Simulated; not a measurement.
# Spin–orbit coupling in the absorption of PbO

Litharge (PbO) in the tetragonal space group P4/nmm; a = 3.990 Å and c = 5.010 Å. Both runs use PBE on 8 × 8 × 6 k-points, from independent transitions between the bands; one adds spin–orbit coupling. The plot shows ε₂ for a field across the optic axis.

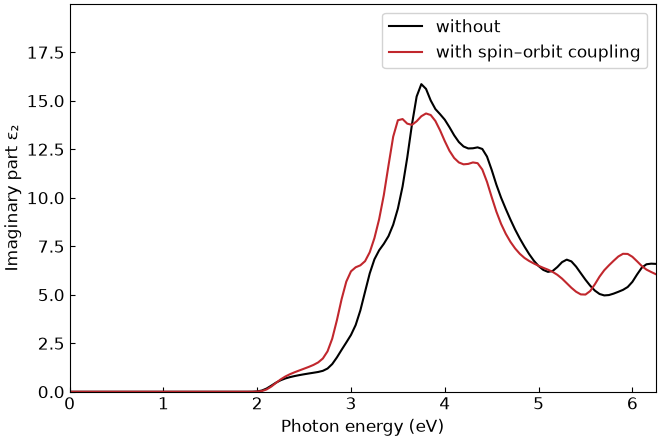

| run | smallest vertical gap (eV) | ε∞, field across the optic axis |
| --- | --- | --- |
| without | 2.11 | 7.39 |
| with spin–orbit coupling | 2.14 | 7.62 |

The coupling changes the smallest vertical gap by 0.03 eV. In the range drawn the two curves lie at most 29 % of the tallest peak apart. Small bumps can be left over from the k-mesh. Excitons are missing, so measured absorption is stronger near its onset. Local fields are left out. The smallest gap of all, 1.15 eV on the mesh, is indirect; the weak absorption that sets in there needs phonons and is missing here. PBE as a rule gives too small a gap.

Unless a measurement is named, the values are calculated.

Measured cost of the runs behind these results (SCF and optical response, PbO, 4 atoms, k-mesh 6×6×5, cutoff 420 eV, dense mesh 8×8×6), all on 4 threads of Arm Neoverse V2, shared host:

| level | wall time |
| --- | --- |
| PBE | 23 s |
| PBE, spin-orbit | 3.3 min |
